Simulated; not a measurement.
**CH4: single-point calculation**

The run: single-point calculation of CH4. Method and program: RKS B3LYP-D4/def2-TZVPP.

The geometry comes from this level: PBE0-D4/def2-TZVP.

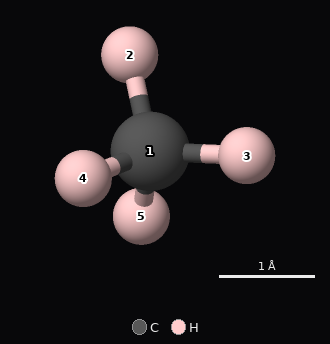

*The structure (ball-and-stick view, seen at a tilt; atoms are numbered from 1 in the order of the input).*

Bond lengths as drawn: C–H 1.09 Å.

### Input
```yaml
crystal:
  periodic: [false, false, false]
  atoms:
    - {symbol: C, position_ang: [1.696159, 0.718612, -0.925097]}
    - {symbol: H, position_ang: [0.936867, 1.072993, -0.228348]}
    - {symbol: H, position_ang: [1.694410, 1.347755, -1.814756]}
    - {symbol: H, position_ang: [2.675287, 0.764460, -0.449153]}
    - {symbol: H, position_ang: [1.477445, -0.310728, -1.207662]}
basis:
  gaussian: {orbitals: def2-TZVPP}
hamiltonian: {xc: {name: B3LYP}, dispersion: d4}
```

Run on 8 threads of Intel Xeon @ 2.90GHz, 31 GiB of memory available, shared host.

Launch command:
```bash
dft run in.yaml --threads 8 --pin off --events-out ev --progress --plain --max-ram 19148MiB
```

### Log
```
Functional definition: B3LYP
  name "B3LYP"
  cite "Stephens, Devlin, Chabalowski & Frisch, J. Phys. Chem. 98, 11623 (1994) doi:10.1021/j100096a001"
  cite "Becke, Phys. Rev. A 38, 3098 (1988) doi:10.1103/PhysRevA.38.3098"
  cite "Lee, Yang & Parr, Phys. Rev. B 37, 785 (1988) doi:10.1103/PhysRevB.37.785"
  cite "Vosko, Wilk & Nusair, Can. J. Phys. 58, 1200 (1980) doi:10.1139/p80-159"
  parameter a0 = 0.2
  parameter ax = 0.72
  parameter ac = 0.81
  exchange = (1 - a0 - ax)*slater_x + ax*b88_x + a0*exact_x
  correlation = (1 - ac)*vwn_rpa_c + ac*lyp_c
416 factors; their error is unknown
mean field evaluation 1: about -1097.5702 eV, gradient 5.0e1 eV
mean field evaluation 2: about -1095.4578 eV, gradient 5.4e1 eV
mean field evaluation 4: about -1103.1343 eV, gradient 6.4e-2 eV
mean field evaluation 8: about -1103.1253 eV, gradient 5.5e-4 eV
mean field -1103.12534514 eV, -40.5391087086 hartree, gradient 3.4e-5 eV, S^2 0.000000; 0 other end points of the search recorded, 0 dependent functions left out
reference -1103.12553087 eV, -40.5391155340 hartree; 5, 5 occupied and 82, 82 virtual orbitals, 416 factors
Total energy: -1103.16334252 eV, -40.5405050866 hartree
```

### Results in brief

```csv
quantity,value
outcome,converged
total energy,−1103.1633 eV
mean-field energy,−1103.1255 eV
dispersion energy,−0.0378 eV
SCF solution under orbital rotations,stable
peak memory,0.58 GiB
```

Run time: the B3LYP-D4/def2-TZVPP run behind this (5 atoms in its input) needed 0.2 s of wall time on 8 threads of Intel Xeon Platinum 8375C. The machine was shared, so the time is rough. The program was a development build.
